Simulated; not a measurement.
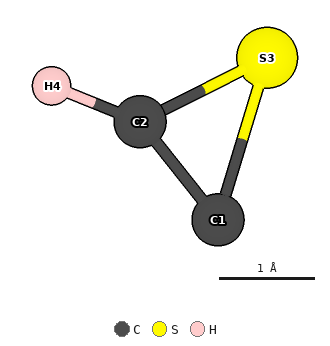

**Figure 1.** The structure (ball-and-stick view, seen at a tilt; atoms are numbered from 1 in the order of the input). Bond lengths as drawn: C–C 1.33 Å, C–H 1.08 Å and C–S 1.71 to 1.89 Å.

C₂HS: single-point calculation

- system: C₂HS, multiplicity 2
- method: UKS wB97M-V/def2-TZVPP

The geometry comes from this level: PBE0-D4/def2-TZVP.

**Input**
```yaml
crystal:
  periodic: [false, false, false]
  atoms:
    - {symbol: C, position_ang: [-0.285042, -0.566148, 0.969163]}
    - {symbol: C, position_ang: [-0.260683, 0.177346, -0.137149]}
    - {symbol: S, position_ang: [1.328874, -0.427938, -0.001819]}
    - {symbol: H, position_ang: [-0.783149, 0.816741, -0.830194]}
basis:
  gaussian: {orbitals: def2-TZVPP}
magnetization: {spin_polarized: true, initial_magnetization: 1}
hamiltonian: {xc: {name: wB97M-V}}
```

Hardware: 2 threads of Arm Neoverse V1, 95 GiB of memory available, shared host.

Command:
```bash
dft run in.yaml --threads 2 --pin off --events-out ev --progress --plain --max-ram 4352MiB
```

**Log**
```
Functional definition: wB97M-V
  name "wB97M-V"
  cite "Mardirossian & Head-Gordon, J. Chem. Phys. 144, 214110 (2016) doi:10.1063/1.4952647"
  cite "Becke, J. Chem. Phys. 107, 8554 (1997) doi:10.1063/1.475007"
  cite "Vydrov & Van Voorhis, J. Chem. Phys. 133, 244103 (2010) doi:10.1063/1.3521275"
  # Of w^i u^j: cxij and so on, Table III.
  parameter omega = 0.3/bohr
  parameter cx = 0.15
  parameter cx01 = 1.007
  parameter cx10 = 0.259
  parameter css00 = 0.443
  parameter css04 = -1.437
  parameter css10 = -4.535
  parameter css20 = -3.390
  parameter css43 = 4.278
  parameter cos00 = 1.000
  parameter cos10 = 1.358
  parameter cos20 = 2.924
  parameter cos21 = -8.812
  parameter cos60 = -1.390
  parameter cos61 = 9.142
  parameter b = 6.0
  parameter c = 0.01
  gx(w, u) = 1 - cx + cx01*u + cx10*w
  gss(w, u) = css00 + css04*u^4 + css10*w + css20*w^2 + css43*w^4*u^3
  gos(w, u) = cos00 + cos10*w + (cos20 + cos21*u)*w^2 + (cos60 + cos61*u)*w^6
  exchange = spin_sum(e_x_unif_sr(omega)*gx(b97_w, b97_u_x)) + cx*exact_x_sr(omega) + exact_x_lr(omega)
  correlation = spin_sum(e_c_pw_mod_same_spin*gss(b97_w, b97_u_same))
      + integral(e_c_pw_mod_opposite_spin*gos(b97_w_opposite, b97_u_opposite)) + vv10(b, c)
710 factors; their error is unknown
143 factors; integrals over basis functions are off by at most 9.7e-6 eV
mean field evaluation 1: about -12919.2061 eV, gradient 2.0e1 eV
mean field evaluation 2: about -12919.1525 eV, gradient 2.0e1 eV
mean field evaluation 4: about -12921.2340 eV, gradient 5.3e-1 eV
mean field evaluation 8: about -12921.2415 eV, gradient 2.5e-1 eV
mean field evaluation 16: about -12921.2420 eV, gradient 5.9e-4 eV
mean field -12921.24195340 eV, -474.8468834550 hartree, gradient 2.7e-5 eV, S^2 0.752575; 0 other end points of the search recorded, 0 dependent functions left out
reference -12921.24198694 eV, -474.8468846877 hartree; 15, 14 occupied and 103, 104 virtual orbitals, 710 factors
Total energy: -12921.24198694 eV, -474.8468846877 hartree
```

**Summary**

```json
{"quantity": "outcome", "value": "converged"}
{"quantity": "total energy", "value": "−12921.2420 eV"}
{"quantity": "⟨S²⟩", "value": "0.753"}
{"quantity": "SCF solution under orbital rotations", "value": "stable"}
{"quantity": "wall time", "value": "6 s (CPU time 12 s)"}
{"quantity": "peak memory", "value": "0.29 GiB"}
```
